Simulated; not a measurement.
# The CdS/CdSe superlattice along [001]: levels across the interface, part 2 of 3

Aim: core levels and layer-resolved states across the CdS/CdSe superlattice along [001]. Spin–orbit coupling is left out of the bands throughout.

DFT, LDA, plane-wave PAW, default files, scalar-relativistic.

So far: The starting structure; Relaxing the atoms.

## (3) Layer-resolved bands, DOS and potential

The main run: states along the in-plane path, weighed by the side they lie on, with the projected DOS and the planar potential.

Input file input.yaml:

```yaml
crystal:
  lattice:
    - [4.1245538547, 0.0, 0.0]
    - [0.0, 4.1245538547, 0.0]
    - [0.0, 0.0, 23.7916500798]
  atoms:
    - { symbol: Cd, position: [0.0, 0.0, -0.0001095052] }
    - { symbol: S, position: [0.5, 0.0, 0.0592545864] }
    - { symbol: Cd, position: [0.5, 0.5, 0.1185060673] }
    - { symbol: S, position: [0.0, 0.5, 0.1776829215] }
    - { symbol: Cd, position: [0.0, 0.0, 0.2368858131] }
    - { symbol: S, position: [0.5, 0.0, 0.2960887047] }
    - { symbol: Cd, position: [0.5, 0.5, 0.3552655588] }
    - { symbol: S, position: [0.0, 0.5, 0.4145170397] }
    - { symbol: Cd, position: [0.0, 0.0, 0.4738811314] }
    - { symbol: Se, position: [0.5, 0.0, 0.5395827046] }
    - { symbol: Cd, position: [0.5, 0.5, 0.6053071767] }
    - { symbol: Se, position: [0.0, 0.5, 0.6711105535] }
    - { symbol: Cd, position: [0.0, 0.0, 0.7368858131] }
    - { symbol: Se, position: [0.5, 0.0, 0.8026610727] }
    - { symbol: Cd, position: [0.5, 0.5, 0.8684644494] }
    - { symbol: Se, position: [0.0, 0.5, 0.9341889216] }
kpoints:
  mp_grid: { grid: [6, 6, 1] }
scf:
  occupations: { method: fermi_dirac, width: 0.02 }
  n_extra_bands: 21
hamiltonian:
  xc: lda
  pseudopotentials: { kind: paw }
output:
  forces: true
  stress: true
  write_potential: true
  volumetric_format: []
  dos:
    projected: true
    de: 0.05
    e_range: [-30, 12]
    nscf_kmesh: { grid: [10, 10, 2] }
    method: { smearing: { sigma: 0.1, scheme: gaussian } }
  eigenstates:
    kpoints:
      - [0.5, 0.5, 0.0]
      - [0.46428571, 0.46428571, 0.0]
      - [0.42857143, 0.42857143, 0.0]
      - [0.39285714, 0.39285714, 0.0]
      - [0.35714286, 0.35714286, 0.0]
      - [0.32142857, 0.32142857, 0.0]
      # [... 26 more points ...]
      - [0.5, 0.4, 0.0]
      - [0.5, 0.45, 0.0]
    e_range: [-8.0, 6.0]
    unfold:
      supercell_matrix: [[1, 0, 0], [0, 1, 0], [0, 0, 1]]
      layers: { axis: 3, edges: [0.11766, 0.29689, 0.61111, 0.79689] }
```

On the command line:

```sh
$ dft run input.yaml --threads 3 --pin off --max-ram 8192MiB --backend cpu --events-out ev --progress --plain --runs-dir out
```

Numbers of over 12 decimals in the logs are rounded to 6 here.

The program printed:

```text
[...]
Crystal: 16 atoms, lattice volume = 404.742 Å³
Basis set: ecut = 420 eV, 7879 PW (Γ)
Bands: 145, of which v1, the nominal top of the filled ones, is band 124 counted from 1 (123 counted from 0)
Symmetry: 8 space group operations
[...]
k-points: 10 of 36
[...]
SCF iter   1: F=—  HF=-89963.509405 eV  |F-HF|=—  |Δ(HF+E_count)|=         —  Δρ=7.84e-3  dr2=2.31e-1  ethr=1.77e-3  ⟨swp⟩=5.8  Hψ=4926  notcnv=0  defer=13
[...]
SCF iter   8: F=-89963.439448 eV  HF=-89963.439448 eV  |F-HF|=9.31e-10  |Δ(HF+E_count)|=   1.46e-7  Δρ=2.54e-6  dr2=3.63e-8  ethr=4.03e-11  ⟨swp⟩=13.3  Hψ=10366  notcnv=0
SCF 1 converged in 8 iterations: F = -89963.439448 eV  dr2 = 3.63e-8
[...]
NSCF: frozen V_eff on 42 k-points
[...]
SCF converged after 8 iterations
Free energy (F): -89963.439448 eV
[...]
Internal energy: -89963.439447 eV  (E = F + TS)
E sigma→0 (E₀):  -89963.439447 eV
Entropy (-TS):   -0.000000 eV (-0.000 meV/atom)
Fermi energy:    7.977949 eV
[...]
--- Forces (eV/Å), atoms counted from 1 ---
  atom   1  Cd     0.00000000     0.00000000    -0.00809787
  atom   2  S     -0.00000000     0.00000000    -0.00849471
  atom   3  Cd     0.00000000     0.00000000     0.00232219
  atom   4  S     -0.00000000     0.00000000     0.00228272
  atom   5  Cd     0.00000000     0.00000000     0.00000000
  atom   6  S     -0.00000000     0.00000000    -0.00228272
  atom   7  Cd     0.00000000     0.00000000    -0.00232219
  atom   8  S     -0.00000000     0.00000000     0.00849471
  atom   9  Cd     0.00000000     0.00000000     0.00809787
  atom  10  Se    -0.00000000     0.00000000     0.00813110
  atom  11  Cd     0.00000000     0.00000000    -0.00269059
  atom  12  Se    -0.00000000     0.00000000    -0.00284498
  atom  13  Cd     0.00000000     0.00000000     0.00000000
  atom  14  Se    -0.00000000     0.00000000     0.00284498
  atom  15  Cd     0.00000000     0.00000000     0.00269059
  atom  16  Se    -0.00000000     0.00000000    -0.00813110
  max |Σ_I F_I| component: 9.49e-24 eV/Å
--- Stress (GPa, compression-positive) ---
        0.472282       0.000000       0.000000
        0.000000       0.472282       0.000000
        0.000000       0.000000      -0.002460
  P = ⅓ Tr σ = 0.3140 GPa (3.140 kbar)
--- Band table (eV; the first three rows and the last of 10) ---
  k-point 0: bands = [... 120 lower, 7.2999, 7.5044, 7.7005, 7.7005, 8.2396, 9.5524, 9.5588, 10.6353, ... 17 higher]
  k-point 1: bands = [... 120 lower, 7.2443, 7.2657, 7.2907, 7.6411, 9.3861, 9.7908, 9.8012, 10.9088, ... 17 higher]
  k-point 2: bands = [... 120 lower, 6.8025, 6.9793, 7.2230, 7.4369, 10.1256, 10.1388, 10.4321, 10.4417, ... 17 higher]
  k-point 9: bands = [... 120 lower, 5.4855, 5.4931, 5.5772, 5.5772, 10.5773, 10.5773, 11.3246, 11.3246, ... 17 higher]
```

The job ended after 2.9 min (3 threads of Intel Xeon at 2.80GHz (Skylake/Cascade Lake), shared host; peak memory 2.2 GiB).

Numbers from this step:

```yaml
pressure: 0.3140 GPa
gap_on_the_k_mesh: 0.5390 eV
zero_of_energy: valence-band maximum
share_of_occupied_states_in_no_projected_shell: 0.0113 of the occupied states in the window
```

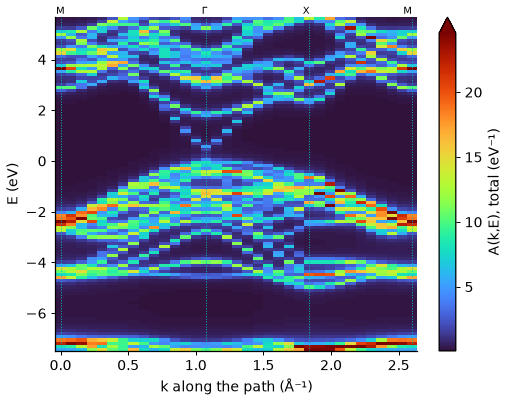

A(k,E), total over k along the path and E. Zero: valence-band maximum.

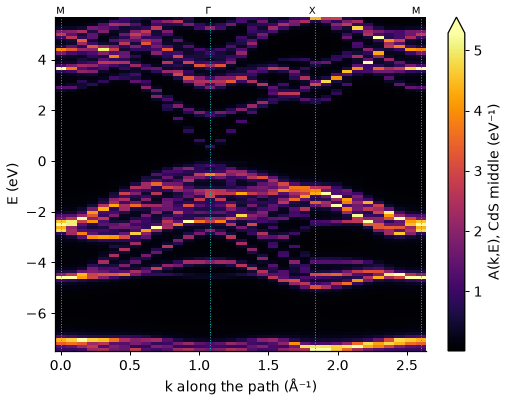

A(k,E), CdS middle over k along the path and E. Zero: valence-band maximum.

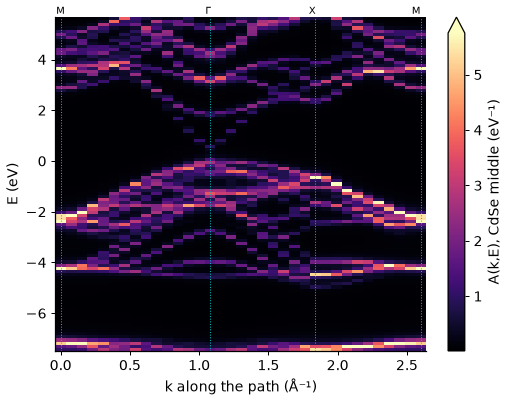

A(k,E), CdSe middle over k along the path and E. Zero: valence-band maximum.

Peaks of A(k,E) at the labelled points: for each region the eleven nearest the zero at most, each over 6 % of that point's highest, less those above the energy where the solved bands run out; weight and spread sum the levels within three half widths or 0.3 eV, so near peaks share levels. Peaks of the spectral function, the first 40 of 99 rows:

| point | weight on | E (eV) | A (1/eV) | weight near the peak | rms spread of levels (eV) |
| --- | --- | --- | --- | --- | --- |
| M | total | -4.18 | 18.96 | 5 | 0.097 |
| M | total | -2.72 | 15.74 | 6 | 0.097 |
| M | total | -2.58 | 19.03 | 12 | 0.141 |
| M | total | -2.48 | 22.93 | 14 | 0.161 |
| M | total | -2.38 | 31.4 | 14 | 0.148 |
| M | total | -2.22 | 20.71 | 12 | 0.123 |
| M | total | -2.14 | 18.12 | 10 | 0.105 |
| M | total | 2.88 | 12.95 | 2 | 0 |
| M | total | 3.66 | 34.09 | 6 | 0.019 |
| M | total | 4.26 | 15.12 | 4 | 0.051 |
| M | total | 4.34 | 14.88 | 4 | 0.051 |
| M | CdS middle | -4.58 | 9.085 | 1.516 | 0.026 |
| M | CdS middle | -2.72 | 5.864 | 2.041 | 0.096 |
| M | CdS middle | -2.58 | 6.015 | 2.754 | 0.131 |
| M | CdS middle | -2.5 | 5.581 | 2.933 | 0.152 |
| M | CdS middle | -2.4 | 5.009 | 2.226 | 0.13 |
| M | CdS middle | -2.22 | 1.893 | 1.514 | 0.111 |
| M | CdS middle | 2.88 | 1.694 | 0.26 | 0 |
| M | CdS middle | 3.66 | 5.867 | 0.965 | 0.013 |
| M | CdS middle | 4.36 | 4.593 | 0.857 | 0.037 |
| M | CdS middle | 4.96 | 3.041 | 0.898 | 0.056 |
| M | CdS middle | 5.06 | 3.385 | 0.898 | 0.056 |
| M | CdSe middle | -7.14 | 6.931 | 1.458 | 0.053 |
| M | CdSe middle | -4.18 | 8.368 | 1.398 | 0.017 |
| M | CdSe middle | -2.32 | 7.434 | 2.803 | 0.116 |
| M | CdSe middle | -2.22 | 5.813 | 2.7 | 0.101 |
| M | CdSe middle | -2.12 | 5.383 | 2.66 | 0.098 |
| M | CdSe middle | 2.88 | 2.98 | 0.462 | 0 |
| M | CdSe middle | 3.66 | 7.621 | 1.273 | 0.015 |
| M | CdSe middle | 4.26 | 1.812 | 0.539 | 0.052 |
| M | CdSe middle | 4.34 | 2.283 | 0.539 | 0.052 |
| M | CdSe middle | 4.96 | 2.616 | 0.602 | 0.054 |
| M | CdSe middle | 5.04 | 1.84 | 0.602 | 0.054 |
| Γ | total | -1.98 | 13.58 | 4 | 0.132 |
| Γ | total | -1.72 | 13.53 | 4 | 0.132 |
| Γ | total | -1.4 | 15.05 | 6 | 0.107 |
| Γ | total | -1.26 | 16.2 | 6 | 0.107 |
| Γ | total | -1.14 | 15.07 | 6 | 0.107 |
| Γ | total | -0.56 | 14.28 | 4 | 0.083 |
| Γ | total | -0.4 | 14.56 | 5 | 0.137 |

The DOS has structure finer than the step of the table below, so its rows give means over 2 eV, whole bins alone (the curve runs from -14.6 to 6.06 eV). Peaks (eV: height): total -12.4: 43.8, -7.9: 127, -7.6: 135, -4.4: 18.3; Cd 4d -7.9: 119, -7.6: 133; S 3p -4.4: 6.61, -2.1: 7.96, -1.7: 8.06, -1.3: 7.45; Se 4p -7.9: 3.92, -4.3: 5.90, -1.7: 7.63, 3.4: 1.32; Se 4s -12.4: 21.2.

* holds the states left over by the projection beside any projected weight of its own. Table of DOS by E, zero at the valence-band maximum; means over each step; 7 of 8 lines; values in states/eV/cell:

| E (eV) | total | Cd 4d | S 3p | Se 4p | Se 4s | S 3s | Cd 5s |
| --- | --- | --- | --- | --- | --- | --- | --- |
| -12 | 7.98 | 0.610 | 0.00432 | 0.00577 | 3.39 | 3.27 | 0.666 |
| -10 | 0 | 0 | 0 | 0 | 0 | 0 | 0 |
| -8 | 39.7 | 37.7 | 0.758 | 0.606 | 0.194 | 0.217 | 0.218 |
| -6 | 0.300 | 0.248 | 0.0121 | 0.00340 | 0.00601 | 0.0221 | 0.00701 |
| -4 | 7.07 | 0.356 | 2.33 | 2.10 | 0.121 | 0.146 | 1.92 |
| -2 | 13.8 | 0.797 | 6.31 | 5.59 | 0.0684 | 0.0697 | 0.335 |
| 0 | 3.14 | 0.213 | 0.896 | 1.90 | 0.00638 | 0.00498 | 0.0262 |
| 2 | 1.85 | 0.00743 | 0.203 | 0.239 | 0.0855 | 0.107 | 0.927 |
| 4 | 8.82 | 0.0262 | 0.836 | 0.840 | 0.0916 | 0.119 | 2.78 |

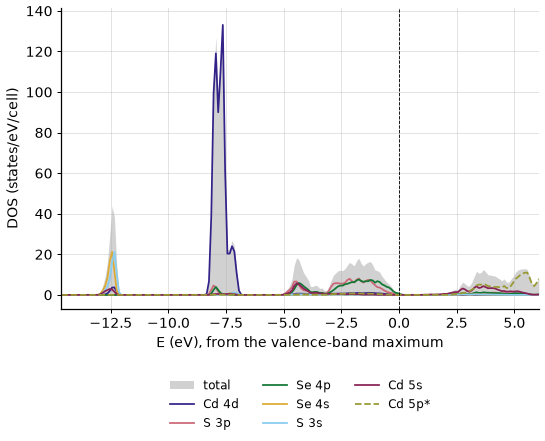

DOS against E.

This run's widths, added to any smearing of the DOS itself: Gaussian 0.45 eV, Lorentzian 0.2 eV. Intensity against binding energy, zero at the valence-band maximum; values in % of the maximum within 13 eV:

| binding energy (eV) | 21.2 eV | 150 eV | 1486.7 eV | 5414.7 eV | 5950 eV |
| --- | --- | --- | --- | --- | --- |
| 0 | 9.89 | 5.07 | 0.715 | 1.20 | 1.26 |
| 2 | 69.2 | 56.4 | 4.50 | 7.54 | 7.97 |
| 4 | 30.7 | 26.0 | 3.06 | 7.53 | 8.34 |
| 6 | 2.00 | 1.73 | 1.27 | 1.42 | 1.45 |
| 8 | 87.9 | 58.1 | 84.3 | 84.2 | 84.2 |
| 10 | 0.802 | 1.02 | 0.741 | 0.913 | 0.944 |
| 12 | - | 32.5 | 4.34 | 14.3 | 16.1 |
| 14 | - | 1.30 | 0.248 | 0.704 | 0.788 |

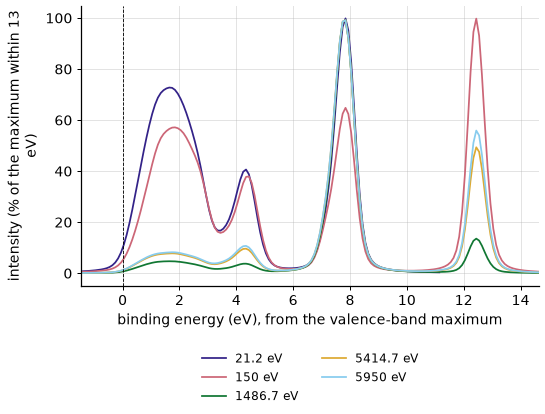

Intensity, plotted against binding energy.

Maxima picked by a test of local sharpness, so broad peaks and shoulders can be missing; peaks within 0.45 eV of a curve's cut are left out. Valence peaks, by row:

| photon energy (eV) | binding energy (eV) | height (% of the maximum within 13 eV) | main shell | its share (%) |
| --- | --- | --- | --- | --- |
| 21.2 | 7.817 | 100 | Cd 4d | 84.35 |
| 21.2 | 4.317 | 40.76 | Se 4p | 63.92 |
| 21.2 | 1.667 | 72.81 | Se 4p | 63.68 |
| 150 | 12.42 | 100 | S 3s | 60.4 |
| 150 | 7.867 | 64.84 | Cd 4d | 76.47 |
| 150 | 4.417 | 38.24 | S 3p | 68.43 |
| 150 | 1.817 | 57.2 | S 3p | 79.15 |
| 1487 | 12.47 | 13.59 | Se 4s | 44.12 |
| 1487 | 7.817 | 100 | Cd 4d | 99.01 |
| 5415 | 12.47 | 49.67 | Se 4s | 60.92 |
| 5415 | 7.817 | 100 | Cd 4d | 97.51 |
| 5415 | 4.317 | 9.701 | Cd 5s | 48.64 |
| 5950 | 12.47 | 56.29 | Se 4s | 62 |
| 5950 | 7.817 | 100 | Cd 4d | 97.26 |
| 5950 | 4.317 | 10.79 | Cd 5s | 51.21 |

The planar mean, electrostatic potential oscillates, so the rows of the table below give means over windows of 1 Å about each position, cut where the curve ends. Its maxima inside the range that stand out by 2 % of the span (Å: eV): 0.6: -1.18, 2.2: -1.18, 3.4: -1.19, 5.1: -1.19, 6.2: -1.19, 7.9: -1.19, 9.1: -1.18, 10.7: -1.19, 12.8: -0.295, 15.9: -0.302, 19.0: -0.304, 22.2: -0.298. Its minima: 1.3: -2.14, 2.8: -2.06, 4.2: -2.14, 5.7: -2.06, 7.0: -2.14, 8.5: -2.06, 9.8: -2.15, 11.3: -2.04, 14.4: -2.04, 17.5: -2.04, 20.7: -2.04.

From the valence-band maximum. Planar mean, electrostatic potential against z; means over each step:

| z (Å) | planar mean, electrostatic potential (eV) |
| --- | --- |
| 0 | -1.71 |
| 1 | -1.74 |
| 2 | -1.61 |
| 3 | -1.68 |
| 4 | -1.89 |
| 5 | -1.56 |
| 6 | -1.61 |
| 7 | -1.98 |
| 8 | -1.59 |
| 9 | -1.56 |
| 10 | -1.94 |
| 11 | -1.64 |
| 12 | -0.891 |
| 13 | -0.418 |
| 14 | -1.33 |
| 15 | -1.06 |
| 16 | -0.400 |
| 17 | -1.16 |
| 18 | -1.24 |
| 19 | -0.410 |
| 20 | -0.975 |
| 21 | -1.41 |
| 22 | -0.439 |
| 23 | -0.806 |

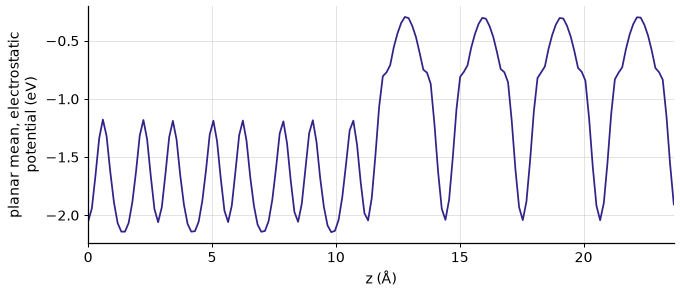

Planar mean, electrostatic potential against z.

The intensity has structure finer than the step of the table below, so its rows give means over 1 eV, whole bins alone (the curve runs from -14.6 to 1.46 eV). Peaks (eV: height): S K-beta -7.9: 20.3, -4.4: 49.5, -1.8: 100.0; S K-beta, E along x -7.9: 20.6, -4.4: 50.5, -1.8: 101; S K-beta, E along y -7.9: 20.6, -4.4: 50.5, -1.8: 101; S K-beta, E along z -7.9: 19.6, -4.3: 48.2, -1.8: 98.5; S L2,3 -12.4: 98.3.

Shapes are the site's partial DOS without matrix elements, which overweights lines from ligand s bands. Table of intensity by emission energy less the core level's binding energy, zero at the valence-band maximum; means over each step; 7 of 10 lines; values in % of the unpolarised maximum:

| emission energy less the core level's binding energy (eV) | S K-beta | S K-beta, E along x | S K-beta, E along y | S K-beta, E along z | S L2,3 | Se K-beta valence | Se K-beta valence, E along x |
| --- | --- | --- | --- | --- | --- | --- | --- |
| -14 | 0.319 | 0.320 | 0.320 | 0.316 | 0.314 | 1.91 | 1.90 |
| -13 | 0.452 | 0.452 | 0.452 | 0.451 | 25.7 | 2.40 | 2.38 |
| -12 | 0.578 | 0.581 | 0.581 | 0.573 | 42.7 | 3.05 | 3.02 |
| -11 | 0.744 | 0.751 | 0.751 | 0.730 | 0.424 | 4.08 | 4.01 |
| -10 | 1.26 | 1.28 | 1.28 | 1.22 | 0.119 | 6.03 | 5.89 |
| -9 | 4.21 | 4.31 | 4.31 | 4.00 | 0.0752 | 10.2 | 9.88 |
| -8 | 16.5 | 16.8 | 16.8 | 15.9 | 1.03 | 15.7 | 15.2 |
| -7 | 6.51 | 6.58 | 6.58 | 6.38 | 3.97 | 17.0 | 16.6 |
| -6 | 5.63 | 5.74 | 5.74 | 5.41 | 0.0884 | 21.7 | 21.1 |
| -5 | 26.9 | 27.8 | 27.8 | 25.1 | 0.519 | 37.5 | 36.4 |
| -4 | 42.0 | 42.1 | 42.1 | 41.8 | 1.90 | 56.6 | 55.8 |
| -3 | 58.0 | 57.8 | 57.8 | 58.5 | 1.24 | 74.6 | 74.4 |
| -2 | 96.2 | 96.8 | 96.8 | 95.0 | 0.747 | 95.9 | 96.0 |
| -1 | 68.3 | 66.8 | 66.8 | 71.3 | 0.261 | 89.8 | 91.3 |
| 0 | 17.3 | 16.4 | 16.4 | 19.1 | 0.0304 | 55.2 | 57.5 |

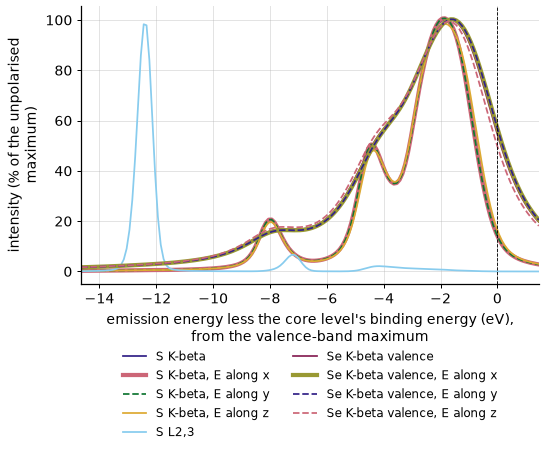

Intensity against emission energy less the core level's binding energy.

Sums over each group's atoms; left-over states aren't shared out by site. Site centres, by row:

| group | element | shell | occupied states | centre of occupied part (eV) | centre up to the window's top (eV) |
| --- | --- | --- | --- | --- | --- |
| CdS middle | S | 3s | 1.867 | -11.55 | -10.69 |
| CdS middle | S | 3p | 5.156 | -2.806 | -2.076 |
| CdS middle | Cd | 5s | 0.7785 | -6.286 | -0.5193 |
| CdS middle | Cd | 4d | 9.973 | -7.642 | -7.629 |
| CdSe middle | Se | 4s | 1.897 | -11.76 | -11.07 |
| CdSe middle | Se | 4p | 5.099 | -2.457 | -1.715 |
| CdSe middle | Cd | 5s | 0.8069 | -5.696 | -0.4169 |
| CdSe middle | Cd | 4d | 9.976 | -7.627 | -7.614 |
| other atoms | Cd | 5s | 4.755 | -5.986 | -0.4693 |
| other atoms | Cd | 4d | 59.85 | -7.635 | -7.622 |
| other atoms | S | 3s | 5.605 | -11.55 | -10.69 |
| other atoms | S | 3p | 15.46 | -2.806 | -2.073 |
| other atoms | Se | 4s | 5.688 | -11.76 | -11.07 |
| other atoms | Se | 4p | 15.31 | -2.455 | -1.718 |

Shapes are the site's partial DOS without matrix elements, which overweights lines from ligand s bands. Emission peaks, by row:

| line | energy (eV) | height (%) |
| --- | --- | --- |
| S K-beta | -7.967 | 20.43 |
| S K-beta | -4.417 | 49.74 |
| S K-beta | -1.867 | 100 |
| S K-beta, E along x | -7.967 | 20.77 |
| S K-beta, E along x | -4.417 | 50.64 |
| S K-beta, E along x | -1.867 | 100.7 |
| S K-beta, E along y | -7.967 | 20.77 |
| S K-beta, E along y | -4.417 | 50.64 |
| S K-beta, E along y | -1.867 | 100.7 |
| S K-beta, E along z | -7.967 | 19.74 |
| S K-beta, E along z | -4.367 | 48.25 |
| S K-beta, E along z | -1.817 | 98.51 |
| S L2,3 | -12.42 | 100 |
| S L2,3 | -7.167 | 6.722 |
| Se K-beta valence | -1.617 | 100 |
| Se K-beta valence, E along x | -1.617 | 100.3 |
| Se K-beta valence, E along y | -1.617 | 100.3 |
| Se K-beta valence, E along z | -1.717 | 99.47 |
| Se L3-N1 | -12.52 | 100 |
| Se L3-N1 | -7.317 | 6.943 |

Recipe: projected DOS times atomic cross section and asymmetry factor (linear light, 10° from the polarisation), occupied states only, Fermi edge at 20 K, a Lorentzian width of 0.2 eV growing by 0 eV per eV of binding energy, and a resolution of 0.45 eV. Curves are cut 10 eV under the photon energy, above any shell that the free atom's threshold puts out of reach, or at the lower edge of the window: 11.2 eV at 21.2 eV, 14.7 eV at 150 eV, 14.7 eV at 1486.7 eV, 14.7 eV at 5414.7 eV and 14.7 eV at 5950 eV. A star in tables and legends marks shells that hold the states left over by the projection (1.1 % of the filled ones), a stand-in for orbitals that the files don't project on. Matrix elements of the solid and inelastic losses aren't modelled, nor non-dipole terms, which matter above 3 keV.

How the area divides among the shells (%):

| shell | 21.2 eV | 150 eV | 1486.7 eV | 5414.7 eV | 5950 eV |
| --- | --- | --- | --- | --- | --- |
| Cd 5s | 0.0 | 2.7 | 1.2 | 5.2 | 5.8 |
| Cd 4d | 27.7 | 16.3 | 82.2 | 59.6 | 56.8 |
| S 3s | 0.0 | 17.1 | 3.8 | 8.4 | 8.9 |
| S 3p | 25.2 | 43.4 | 1.9 | 1.0 | 0.9 |
| Se 4s | 0.0 | 10.4 | 4.3 | 15.9 | 17.5 |
| Se 4p | 46.8 | 10.0 | 6.4 | 9.6 | 9.8 |

Regions along c: CdS middle from 2.8 to 7.1 Å, CdSe middle from 14.5 to 19.0 Å.

The largest force component on a free atom is 0.008 eV/Å, so the atoms are at rest for these settings too.

[end of part 2 of 3]

[Logs are printed without paths, hosts, clocks, repeated set-up lines and the standing remarks that a program may print on its own settings, such as how far it seeks lower states.]

[Hosts, paths, dates, database ids (printed as entryN), source tags and the programs' standing remarks are cut or masked in the printed files.]

[Maps of the electrostatic potential energy from the program leave out the sawtooth potential of an applied field or a dipole correction, so their vacuum need not be flat; work functions include it.]
